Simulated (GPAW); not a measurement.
Computed F K edges (GPAW, LDA, full core hole (charged cell), supercells with 6.2 to 7.6 Å between holes, Gaussian full width 0.9 eV up to 4 eV, rising linearly to 3.5 eV at 25 eV) of these absorbers are given in random order:
A. BaF2 (Frankdicksonite, Fm-3m): 4 Ba at 2.68 Å (tetrahedral, site symmetry -43m)
B. BaF2 (P6_3/mmc): 3 Ba at 2.57 Å and 2 Ba at 3.11 Å (distorted trigonal bipyramidal, site symmetry -6m2)
C. Ba2NF (R-3m): 6 Ba at 2.95 Å (octahedral, site symmetry -3m)

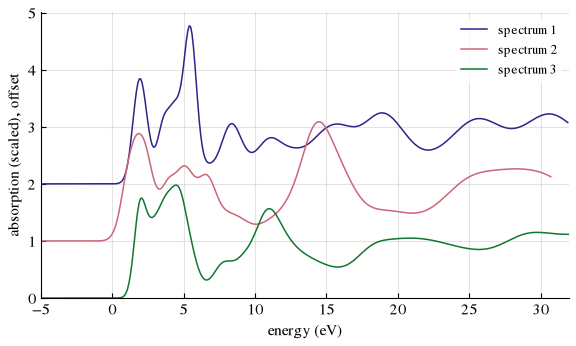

Energy from 679.5 eV of photon energy (total-energy differences plus the lowest empty eigenvalue of the charged cell, less 9.9 eV, the free-atom term for the hole's spin); mean of 1 over the first 20 eV. In the free atom LDA prices this hole about 5 eV below PBE, which is itself good to a few eV.

Which spectrum belongs to which crystal?

Spectrum 1 is A (rising edge 680.8 eV, maxima 1.3 eV (1.84) and 4.7 eV (2.77) above its zero). Spectrum 2 is C (rising edge 680.1 eV, maxima 1.9 eV (1.88) and 14.5 eV (2.09) above its zero). Spectrum 3 is B (rising edge 680.8 eV, maxima 1.0 eV (1.75) and 3.4 eV (1.98) above its zero). After the best relative shift (up to 4 eV allowed) the most alike pair, BaF2 (P6_3/mmc) and BaF2 (Frankdicksonite, Fm-3m), differs by 42 % r.m.s., the least alike, Ba2NF (R-3m) and BaF2 (P6_3/mmc), by 58 %. Between 0 and 20 eV on the axis shown, these two part most near 14.6 eV, where Ba2NF (R-3m) is higher by 1.5. The rising edges span 0.8 eV, lowest for Ba2NF (R-3m).

 Lifetime broadening is put in by hand, and intensities beyond about 20 eV depend on it. Meshes are coarse enough for small ripples in BaF2 (Frankdicksonite, Fm-3m), BaF2 (P6_3/mmc) and Ba2NF (R-3m). Some cells keep the holes under 6.5 Å apart, so shapes are probably not fully converged. BaF2 (P6_3/mmc) has several inequivalent sites of the absorber; only the listed one is shown, while a measurement adds them all. The structures are entries of the Crystallography Open Database and the Materials Project (computed), used as given.

Wall times in the study that this comes from, which may hold more runs than are used here (GPAW, LDA, cutoff 500 eV), on shared hosts:

| run | formula | atoms | k-mesh | spectrum's k-mesh | empty bands | core hole | hardware | wall time |
| --- | --- | --- | --- | --- | --- | --- | --- | --- |
| SCF | Ba2NF | 4 | 7×7×7 | – | – | – | 4 MPI ranks of Intel Xeon Platinum 8375C at 2.90GHz (Ice Lake) | 77 s |
| SCF | Ba2NF | 12 | 2×2×2 | – | – | – | 4 MPI ranks of Intel Xeon Platinum 8375C at 2.90GHz (Ice Lake) | 28 s |
| core-level spectrum | Ba2NF | 12 | 2×2×2 | 3×3×3 | 169 | FCH | 4 MPI ranks of Intel Xeon Platinum 8375C at 2.90GHz (Ice Lake) | 1.8 min |
| SCF | BaF2 | 6 | 7×7×4 | – | – | – | 4 MPI ranks of Arm Neoverse N1 | 91 s |
| SCF | BaF2 | 18 | 3×3×3 | – | – | – | 4 MPI ranks of Arm Neoverse N1 | 2.8 min |
| core-level spectrum | BaF2 | 18 | 3×3×3 | 4×4×4 | 193 | FCH | 4 MPI ranks of Arm Neoverse N1 | 26 min |
| SCF | BaF2 | 3 | 7×7×7 | – | – | – | 4 MPI ranks of Arm Neoverse V1 | 6.3 s |
| SCF | BaF2 | 12 | 3×3×3 | – | – | – | 4 MPI ranks of Arm Neoverse V1 | 17 s |
| core-level spectrum | BaF2 | 12 | 3×3×3 | 4×4×4 | 144 | FCH | 4 MPI ranks of Arm Neoverse V1 | 92 s |

[Hosts, paths, dates, database ids (printed as entryN), source tags and the programs' standing remarks are cut or masked in the printed files.]
